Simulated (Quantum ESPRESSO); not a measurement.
# Band extrema and thermoelectric coefficients of LiCl, part 3 of 4

How do electrons and holes move in LiCl? Find the band edges, their curvature and the transport coefficients against doping.

Quantum ESPRESSO 7.5; DFT LDA, scalar-relativistic, plane waves, PseudoDojo norm-conserving pseudopotentials.

So far. Step 2 (A first look on a coarse mesh): The cell starts stretched (-3.3 GPa), and the mesh shows a gap of 5.99 eV. Step 3 (Ground state): At this level the gap is 5.99 eV on the k-mesh of the self-consistent run, which can miss the band edges.

The database entry behind the starting cell differs from later determinations by our own check (0.1 to 0.3 % short, probably kX units), so it need not match the best structure at ambient conditions.

## (5) Locating the extrema

An extremum need not lie on a mesh point. Small steps around each candidate give slope and curvature, and a Newton step moves towards the true extremum.

Input file bands.in:

```
 &control
  verbosity = 'high'
    calculation='bands',
    prefix='x',
    outdir='./tmp',
    pseudo_dir='./pseudo',
 /
 &system
  nbnd = 13
    ibrav=0,
    nat=2,
    ntyp=2,
    ecutwfc=74.0,
    occupations='fixed',
 /
 &electrons
  diago_full_acc = .true.
  diago_thr_init = 1.0d-9
    conv_thr=1.0d-12,
    mixing_beta=0.7,
    electron_maxstep=100,
 /
ATOMIC_SPECIES
 Li      6.9400  Li.upf
 Cl     35.4500  Cl.upf
CELL_PARAMETERS angstrom
     0.000000000    2.564770000    2.564770000
     2.564770000    0.000000000    2.564770000
     2.564770000    2.564770000    0.000000000
ATOMIC_POSITIONS crystal
 Li     0.000000000   0.000000000   0.000000000
 Cl     0.500000000   0.500000000   0.500000000
K_POINTS crystal
 19
   0.000000000  0.090909091 -0.090909091 1
   0.000000000  0.110591486 -0.071226695 1
   0.019682396  0.090909091 -0.071226695 1
   0.019682396  0.110591486 -0.090909091 1
   0.013917555  0.104826646 -0.063073980 1
  -0.013917555  0.104826646 -0.090909091 1
   0.013917555  0.118744202 -0.076991536 1
  -0.013917555  0.090909091 -0.076991536 1
   0.027835111  0.104826646 -0.076991536 1
   0.000000000  0.076991536 -0.076991536 1
   0.000000000  0.071226695 -0.110591486 1
  -0.019682396  0.090909091 -0.110591486 1
  -0.019682396  0.071226695 -0.090909091 1
  -0.013917555  0.076991536 -0.118744202 1
   0.013917555  0.076991536 -0.090909091 1
  -0.013917555  0.063073980 -0.104826646 1
   0.013917555  0.090909091 -0.104826646 1
  -0.027835111  0.076991536 -0.104826646 1
   0.000000000  0.104826646 -0.104826646 1
```

Started as:

```
$ OMP_NUM_THREADS=1 mpirun -n 4 pw.x -nk 4 -in bands.in > bands.out
```

Output:

```text
[banner, memory and clock lines left out]
Program PWSCF v.7.5

     Atomic positions and unit cell read from directory:
     ./tmp/x.save/

     Message from routine setup:
     using ibrav=0 with symmetry is DISCOURAGED, use correct ibrav instead

     G-vector sticks info

     bravais-lattice index     =            0
     lattice parameter (alat)  =       6.8543  a.u.
     unit-cell volume          =     227.7046 (a.u.)^3
     number of atoms/cell      =            2
     number of atomic types    =            2
     number of electrons       =        10.00
     number of Kohn-Sham states=           13
     kinetic-energy cutoff     =      74.0000  Ry
     charge density cutoff     =     296.0000  Ry
     Exchange-correlation= SLA  PW   NOGX NOGC
                           (   1   4   0   0   0   0   0)

     celldm(1)=   6.854287  celldm(2)=   0.000000  celldm(3)=   0.000000
     celldm(4)=   0.000000  celldm(5)=   0.000000  celldm(6)=   0.000000

     crystal axes: (cart. coord. in units of alat)
               a(1) = (   0.000000   0.707107   0.707107 )
               a(2) = (   0.707107   0.000000   0.707107 )
               a(3) = (   0.707107   0.707107   0.000000 )

     reciprocal axes: (cart. coord. in units 2 pi/alat)
               b(1) = ( -0.707107  0.707107  0.707107 )
               b(2) = (  0.707107 -0.707107  0.707107 )
               b(3) = (  0.707107  0.707107 -0.707107 )

     PseudoPot. # 1 for Li read from file:
     ./pseudo/Li.upf
     Pseudo is Norm-conserving, Zval =  3.0
     Using radial grid of 1944 points,  4 beta functions with:
                l(1) =   0
                l(2) =   0
                l(3) =   1
                l(4) =   1

     PseudoPot. # 2 for Cl read from file:
     ./pseudo/Cl.upf
     Pseudo is Norm-conserving + core correction, Zval =  7.0
     Using radial grid of 1016 points,  6 beta functions with:
                l(1) =   0
                l(2) =   0
                l(3) =   1
                l(4) =   1
                l(5) =   2
                l(6) =   2

     atomic species   valence    mass     pseudopotential
     Li                3.00     6.94000     Li( 1.00)
     Cl                7.00    35.45000     Cl( 1.00)

     48 Sym. Ops., with inversion, found

   Cartesian axes

     site n.     atom                  positions (alat units)
         1        Li     tau(   1) = (   0.0000000   0.0000000   0.0000000  )
         2        Cl     tau(   2) = (   0.7071068   0.7071068   0.7071068  )

   Crystallographic axes

     site n.     atom                  positions (cryst. coord.)
         1        Li     tau(   1) = (  0.0000000  0.0000000  0.0000000  )
         2        Cl     tau(   2) = (  0.5000000  0.5000000  0.5000000  )

     number of k points=    19
                       cart. coord. in units 2pi/alat
        k(    1) = (  -0.0000000  -0.1285649   0.1285649), wk =   0.1052632
        k(    2) = (   0.0278351  -0.1285649   0.1285649), wk =   0.1052632
        k(    3) = (  -0.0000000  -0.1007298   0.1285649), wk =   0.1052632
        k(    4) = (  -0.0000000  -0.1285649   0.1564000), wk =   0.1052632
        k(    5) = (   0.0196824  -0.1088825   0.1285649), wk =   0.1052632
        k(    6) = (   0.0196824  -0.1482473   0.1285649), wk =   0.1052632
        [...]

                       cryst. coord.
        k(    1) = (   0.0000000   0.0909091  -0.0909091), wk =   0.1052632
        k(    2) = (   0.0000000   0.1105915  -0.0712267), wk =   0.1052632
        k(    3) = (   0.0196824   0.0909091  -0.0712267), wk =   0.1052632
        k(    4) = (   0.0196824   0.1105915  -0.0909091), wk =   0.1052632
        k(    5) = (   0.0139176   0.1048266  -0.0630740), wk =   0.1052632
        k(    6) = (  -0.0139176   0.1048266  -0.0909091), wk =   0.1052632
        [...]

     Dense  grid:    19603 G-vectors     FFT dimensions: (  40,  40,  40)

     Dynamical RAM for                 wfc:       0.49 MB

     Dynamical RAM for     wfc (w. buffer):       0.49 MB

     Dynamical RAM for           str. fact:       0.60 MB

     Dynamical RAM for           local pot:       0.00 MB

     Dynamical RAM for          nlocal pot:       0.97 MB

     Dynamical RAM for                qrad:       2.76 MB

     Dynamical RAM for          rho,v,vnew:       2.36 MB

     Dynamical RAM for           G-vectors:       1.27 MB

     Dynamical RAM for          h,s,v(r/c):       0.03 MB

     Dynamical RAM for          <psi|beta>:       0.01 MB

     Dynamical RAM for                 psi:       0.97 MB

     Dynamical RAM for                hpsi:       0.97 MB

     Dynamical RAM for      wfcinit/wfcrot:       0.98 MB

     The potential is recalculated from file :
     ./tmp/x.save/charge-density

     Starting wfcs are    6 randomized atomic wfcs +    7 random wfcs

     Band Structure Calculation
     Davidson diagonalization with overlap

     Computing kpt #:     1  of     5 on this pool

     Computing kpt #:     2  of     5 on this pool

     Computing kpt #:     3  of     5 on this pool

     Computing kpt #:     4  of     5 on this pool

     Computing kpt #:     5  of     5 on this pool

     ethr =  1.00E-09,  avg # of iterations = 35.2

     End of band structure calculation

          k =-0.0000-0.1286 0.1286 (  2467 PWs)   bands (ev):

   -40.9774 -11.7810   0.7968   1.2389   1.4601   8.1027  12.0219  12.7722
    12.9792  13.3666  15.0240  16.1716  17.8479

          k = 0.0278-0.1286 0.1286 (  2462 PWs)   bands (ev):

   -40.9774 -11.7787   0.7707   1.2543   1.4559   8.1067  12.0214  12.7615
    12.9018  13.4662  14.9561  16.1885  17.9328

          k =-0.0000-0.1007 0.1286 (  2469 PWs)   bands (ev):

   -40.9775 -11.8010   0.9102   1.2816   1.4531   8.0015  12.1527  12.8412
    13.1934  13.2910  14.9747  16.1072  17.5352

          k =-0.0000-0.1286 0.1564 (  2461 PWs)   bands (ev):

   -40.9772 -11.7565   0.6760   1.1877   1.4508   8.2281  11.8834  12.6105
    12.8172  13.4322  15.1731  16.2860  18.0827

     [... levels at further points cut ...]
          k = 0.0000-0.1482 0.1482 (  2471 PWs)   bands (ev):

   -40.9772 -11.7477   0.6278   1.1672   1.4574   8.2642  11.8391  12.6479
    12.6702  13.4741  15.2100  16.3004  18.2299

     XML data file, pseudopotentials, collected wavefunctions
```

Elapsed: 3.3 s, on 4 MPI ranks of Intel Xeon Platinum 8259CL at 2.50GHz (Skylake/Cascade Lake), shared host; peak memory 0.09 GiB.

## (6) Search between mesh points

Input file bands.in:

```
 &control
  verbosity = 'high'
    calculation='bands',
    prefix='x',
    outdir='./tmp',
    pseudo_dir='./pseudo',
 /
 &system
  nbnd = 13
    ibrav=0,
    nat=2,
    ntyp=2,
    ecutwfc=74.0,
    occupations='fixed',
 /
 &electrons
  diago_full_acc = .true.
  diago_thr_init = 1.0d-9
    conv_thr=1.0d-12,
    mixing_beta=0.7,
    electron_maxstep=100,
 /
ATOMIC_SPECIES
 Li      6.9400  Li.upf
 Cl     35.4500  Cl.upf
CELL_PARAMETERS angstrom
     0.000000000    2.564770000    2.564770000
     2.564770000    0.000000000    2.564770000
     2.564770000    2.564770000    0.000000000
ATOMIC_POSITIONS crystal
 Li     0.000000000   0.000000000   0.000000000
 Cl     0.500000000   0.500000000   0.500000000
K_POINTS crystal
 19
   0.000000000  0.079175666 -0.079175666 1
   0.000000000  0.085736464 -0.072614867 1
   0.006560799  0.079175666 -0.072614867 1
   0.006560799  0.085736464 -0.079175666 1
   0.004639185  0.083814851 -0.069897295 1
  -0.004639185  0.083814851 -0.079175666 1
   0.004639185  0.088454036 -0.074536481 1
  -0.004639185  0.079175666 -0.074536481 1
   0.009278370  0.083814851 -0.074536481 1
   0.000000000  0.074536481 -0.074536481 1
   0.000000000  0.072614867 -0.085736464 1
  -0.006560799  0.079175666 -0.085736464 1
  -0.006560799  0.072614867 -0.079175666 1
  -0.004639185  0.074536481 -0.088454036 1
   0.004639185  0.074536481 -0.079175666 1
  -0.004639185  0.069897295 -0.083814851 1
   0.004639185  0.079175666 -0.083814851 1
  -0.009278370  0.074536481 -0.083814851 1
   0.000000000  0.083814851 -0.083814851 1
```

Output:

```text
[banner, memory and clock lines left out]
Program PWSCF v.7.5

     Atomic positions and unit cell read from directory:
     ./tmp/x.save/

     Message from routine setup:
     using ibrav=0 with symmetry is DISCOURAGED, use correct ibrav instead

     G-vector sticks info

     bravais-lattice index     =            0
     lattice parameter (alat)  =       6.8543  a.u.
     unit-cell volume          =     227.7046 (a.u.)^3
     number of atoms/cell      =            2
     number of atomic types    =            2
     number of electrons       =        10.00
[...]
k = 0.0000-0.1027 0.1120 (  2465 PWs)   bands (ev):

   -40.9776 -11.8125   0.9701   1.3047   1.4600   7.9347  12.2341  12.8862
    13.2665  13.3396  14.9099  16.0430  17.4364

          k =-0.0000-0.1120 0.1212 (  2467 PWs)   bands (ev):

   -40.9775 -11.7993   0.8958   1.2773   1.4599   8.0076  12.1395  12.8387
    13.1782  13.3077  14.9500  16.0994  17.6132

     [... levels at further points cut ...]
          k = 0.0000-0.1185 0.1185 (  2473 PWs)   bands (ev):

   -40.9775 -11.7966   0.8803   1.2716   1.4606   8.0217  12.1210  12.8295
    13.1473  13.3176  14.9564  16.1088  17.6552

     XML data file, pseudopotentials, collected wavefunctions
```

Wall time 3.2 s (4 MPI ranks); peak memory 0.09 GiB; 12 s of CPU time.

## (7) Effective masses

The curvature is taken from levels at small steps around each extremum, in 13 directions and at two step lengths.

Input file bands.in:

```
 &control
  verbosity = 'high'
    calculation='bands',
    prefix='x',
    outdir='./tmp',
    pseudo_dir='./pseudo',
 /
 &system
  nbnd = 13
    ibrav=0,
    nat=2,
    ntyp=2,
    ecutwfc=74.0,
    occupations='fixed',
 /
 &electrons
  diago_full_acc = .true.
  diago_thr_init = 1.0d-9
    conv_thr=1.0d-12,
    mixing_beta=0.7,
    electron_maxstep=100,
 /
ATOMIC_SPECIES
 Li      6.9400  Li.upf
 Cl     35.4500  Cl.upf
CELL_PARAMETERS angstrom
     0.000000000    2.564770000    2.564770000
     2.564770000    0.000000000    2.564770000
     2.564770000    2.564770000    0.000000000
ATOMIC_POSITIONS crystal
 Li     0.000000000   0.000000000   0.000000000
 Cl     0.500000000   0.500000000   0.500000000
K_POINTS crystal
 159
   0.000000000  0.000000000  0.000000000 1
   0.000000000  0.003265567  0.003265567 1
   0.003265567  0.000000000  0.003265567 1
   0.003265567  0.003265567  0.000000000 1
   0.002309104  0.002309104  0.004618209 1
  -0.002309104  0.002309104  0.000000000 1
   0.002309104  0.004618209  0.002309104 1
  -0.002309104  0.000000000  0.002309104 1
      [... 151 more points cut here ...]
```

Output:

```text
[banner, memory and clock lines left out]
Program PWSCF v.7.5

     Atomic positions and unit cell read from directory:
     ./tmp/x.save/

     Message from routine setup:
     using ibrav=0 with symmetry is DISCOURAGED, use correct ibrav instead

     G-vector sticks info

     bravais-lattice index     =            0
     lattice parameter (alat)  =       6.8543  a.u.
     unit-cell volume          =     227.7046 (a.u.)^3
     number of atoms/cell      =            2
     number of atomic types    =            2
     number of electrons       =        10.00
     number of Kohn-Sham states=           13
     kinetic-energy cutoff     =      74.0000  Ry
     charge density cutoff     =     296.0000  Ry
     Exchange-correlation= SLA  PW   NOGX NOGC
                           (   1   4   0   0   0   0   0)

     celldm(1)=   6.854287  celldm(2)=   0.000000  celldm(3)=   0.000000
     celldm(4)=   0.000000  celldm(5)=   0.000000  celldm(6)=   0.000000

     crystal axes: (cart. coord. in units of alat)
               a(1) = (   0.000000   0.707107   0.707107 )
               a(2) = (   0.707107   0.000000   0.707107 )
               a(3) = (   0.707107   0.707107   0.000000 )

     reciprocal axes: (cart. coord. in units 2 pi/alat)
               b(1) = ( -0.707107  0.707107  0.707107 )
               b(2) = (  0.707107 -0.707107  0.707107 )
               b(3) = (  0.707107  0.707107 -0.707107 )

     PseudoPot. # 1 for Li read from file:
     ./pseudo/Li.upf
     Pseudo is Norm-conserving, Zval =  3.0
     Using radial grid of 1944 points,  4 beta functions with:
                l(1) =   0
                l(2) =   0
                l(3) =   1
                l(4) =   1

     PseudoPot. # 2 for Cl read from file:
     ./pseudo/Cl.upf
     Pseudo is Norm-conserving + core correction, Zval =  7.0
     Using radial grid of 1016 points,  6 beta functions with:
                l(1) =   0
                l(2) =   0
                l(3) =   1
                l(4) =   1
                l(5) =   2
                l(6) =   2

     atomic species   valence    mass     pseudopotential
     Li                3.00     6.94000     Li( 1.00)
     Cl                7.00    35.45000     Cl( 1.00)

     48 Sym. Ops., with inversion, found

   Cartesian axes

     site n.     atom                  positions (alat units)
         1        Li     tau(   1) = (   0.0000000   0.0000000   0.0000000  )
         2        Cl     tau(   2) = (   0.7071068   0.7071068   0.7071068  )

   Crystallographic axes

     site n.     atom                  positions (cryst. coord.)
         1        Li     tau(   1) = (  0.0000000  0.0000000  0.0000000  )
         2        Cl     tau(   2) = (  0.5000000  0.5000000  0.5000000  )

     number of k points=   159
                       cart. coord. in units 2pi/alat
        k(    1) = (   0.0000000   0.0000000   0.0000000), wk =   0.0125786
        k(    2) = (   0.0046182  -0.0000000   0.0000000), wk =   0.0125786
        k(    3) = (  -0.0000000   0.0046182   0.0000000), wk =   0.0125786
        k(    4) = (  -0.0000000  -0.0000000   0.0046182), wk =   0.0125786
        k(    5) = (   0.0032656   0.0032656  -0.0000000), wk =   0.0125786
        k(    6) = (   0.0032656  -0.0032656  -0.0000000), wk =   0.0125786
        [...]

                       cryst. coord.
        k(    1) = (   0.0000000   0.0000000   0.0000000), wk =   0.0125786
        k(    2) = (  -0.0000000   0.0032656   0.0032656), wk =   0.0125786
        k(    3) = (   0.0032656  -0.0000000   0.0032656), wk =   0.0125786
        k(    4) = (   0.0032656   0.0032656  -0.0000000), wk =   0.0125786
        k(    5) = (   0.0023091   0.0023091   0.0046182), wk =   0.0125786
        k(    6) = (  -0.0023091   0.0023091  -0.0000000), wk =   0.0125786
        [...]

     Dense  grid:    19603 G-vectors     FFT dimensions: (  40,  40,  40)

     Dynamical RAM for                 wfc:       0.49 MB

     Dynamical RAM for     wfc (w. buffer):       0.49 MB

     Dynamical RAM for           str. fact:       0.60 MB

     Dynamical RAM for           local pot:       0.00 MB

     Dynamical RAM for          nlocal pot:       0.97 MB

     Dynamical RAM for                qrad:       2.76 MB

     Dynamical RAM for          rho,v,vnew:       2.36 MB

     Dynamical RAM for           G-vectors:       1.27 MB

     Dynamical RAM for          h,s,v(r/c):       0.03 MB

     Dynamical RAM for          <psi|beta>:       0.01 MB

     Dynamical RAM for                 psi:       0.97 MB

     Dynamical RAM for                hpsi:       0.97 MB

     Dynamical RAM for      wfcinit/wfcrot:       0.98 MB

     The potential is recalculated from file :
     ./tmp/x.save/charge-density

     Starting wfcs are    6 randomized atomic wfcs +    7 random wfcs

     Band Structure Calculation
     Davidson diagonalization with overlap

     Computing kpt #:     1  of    40 on this pool

     Computing kpt #:     2  of    40 on this pool

     Computing kpt #:     3  of    40 on this pool

     Computing kpt #:     4  of    40 on this pool

     Computing kpt #:     5  of    40 on this pool

     Computing kpt #:     6  of    40 on this pool

     Computing kpt #:     7  of    40 on this pool

     Computing kpt #:     8  of    40 on this pool

     Computing kpt #:     9  of    40 on this pool

     Computing kpt #:    10  of    40 on this pool

     Computing kpt #:    11  of    40 on this pool

     Computing kpt #:    12  of    40 on this pool

     Computing kpt #:    13  of    40 on this pool

     Computing kpt #:    14  of    40 on this pool

     Computing kpt #:    15  of    40 on this pool

     Computing kpt #:    16  of    40 on this pool

[...]
Computing kpt #:    33  of    40 on this pool

     Computing kpt #:    34  of    40 on this pool

     Computing kpt #:    35  of    40 on this pool

     Computing kpt #:    36  of    40 on this pool

     Computing kpt #:    37  of    40 on this pool

     Computing kpt #:    38  of    40 on this pool

     Computing kpt #:    39  of    40 on this pool

     Computing kpt #:    40  of    40 on this pool

     ethr =  1.00E-09,  avg # of iterations = 43.8

     End of band structure calculation

          k = 0.0000 0.0000 0.0000 (  2445 PWs)   bands (ev):

   -40.9780 -11.8890   1.4562   1.4562   1.4562   7.4450  13.0385  13.0385
    13.0385  15.5852  15.5852  15.5852  15.6615

          k = 0.0046-0.0000 0.0000 (  2441 PWs)   bands (ev):

   -40.9780 -11.8889   1.4558   1.4560   1.4560   7.4455  13.0375  13.0385
    13.0385  15.5243  15.5859  15.5859  15.6616

          k =-0.0000 0.0046 0.0000 (  2441 PWs)   bands (ev):

   -40.9780 -11.8889   1.4558   1.4560   1.4560   7.4455  13.0375  13.0385
    13.0385  15.5243  15.5859  15.5859  15.6616

          k =-0.0000-0.0000 0.0046 (  2441 PWs)   bands (ev):

   -40.9780 -11.8889   1.4558   1.4560   1.4560   7.4455  13.0375  13.0385
    13.0385  15.5243  15.5859  15.5859  15.6616

     [... levels at further points cut ...]
          k = 0.0267-0.1350 0.0817 (  2462 PWs)   bands (ev):

   -40.9775 -11.8043   0.9308   1.3080   1.4300   7.9875  12.1863  12.8567
    13.0782  13.4082  14.9832  16.1407  17.3943

     XML data file, pseudopotentials, collected wavefunctions
```

Run time: 23 s. Hardware: 4 MPI ranks; peak memory 0.09 GiB; 92 s of CPU time.

This step gave:

```yaml
gap: 5.984 eV
least_direct_gap_at_the_extrema: 5.989 eV
```

Principal masses from central differences at 0.008 and 0.03 1/Å; none where several bands meet, where no mass tensor could be fitted or where the gap at the point is too small for a parabola; 0.04 and 0.08 1/Å away from Γ, extrapolated to zero step, since the plane-wave count jumps with k. Band extrema:

```tsv
band	point	k1	k2	k3	valleys in the zone	degeneracy	E - E_VBM (eV)	direct gap there (eV)	m1 (m_e)	m2 (m_e)	m3 (m_e)	DOS mass of one valley (m_e)	conductivity mass (m_e)	non-parabolicity (1/eV)
conduction	Γ	0	0	0	1	1	5.984	5.989	0.457	0.457	0.457	0.457	0.457	-
conduction	L	0	0	0.5	4	1	6.391	6.655	0.336	0.336	1.3	0.527	0.446	-
valence	Γ-K 0.20	0	0.0766	-0.0766	12	1	0	6.481	0.579	2	14.7	2.57	1.31	-
```

Cartesian directions of the cell. Directional masses, by row:

```tsv
band	point	branch from the edge	offset from the edge (eV)	m along 100 (m_e)	m along 010 (m_e)	m along 001 (m_e)	m along 110 (m_e)	m along 101 (m_e)	m along 011 (m_e)	m along 111 (m_e)
conduction	Γ	1	0	0.456	0.456	0.456	0.456	0.456	0.456	0.457
conduction	L	1	0	0.446	0.446	0.446	0.664	0.336	0.336	0.366
valence	Γ-K 0.20	1	0	2	1.11	1.11	1.43	1.43	0.58	0.759
```

The band alignment (eV, zero at the valence-band maximum):

```tsv
	energy (eV)
conduction Γ	5.98
conduction L	6.39
valence Γ-K 0.20	0.00
```

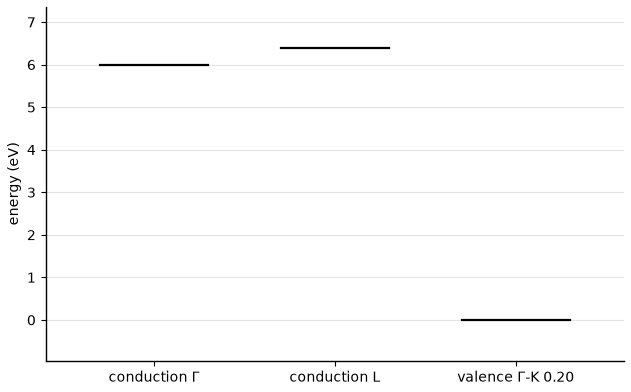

Band alignment.

The refined gap is 5.984 eV, 5 meV under the value on the ground-state mesh, which misses an extremum.

(Part 3 of 4 ends here.)

[Launcher and loader lines and one remark on files are left out of these logs.]

[Logs are printed without paths, hosts, clocks, repeated set-up lines and the standing remarks that a program may print on its own settings, such as how far it seeks lower states.]

[Hosts, paths, dates, database ids (printed as entryN), source tags and the programs' standing remarks are cut or masked in the printed files.]
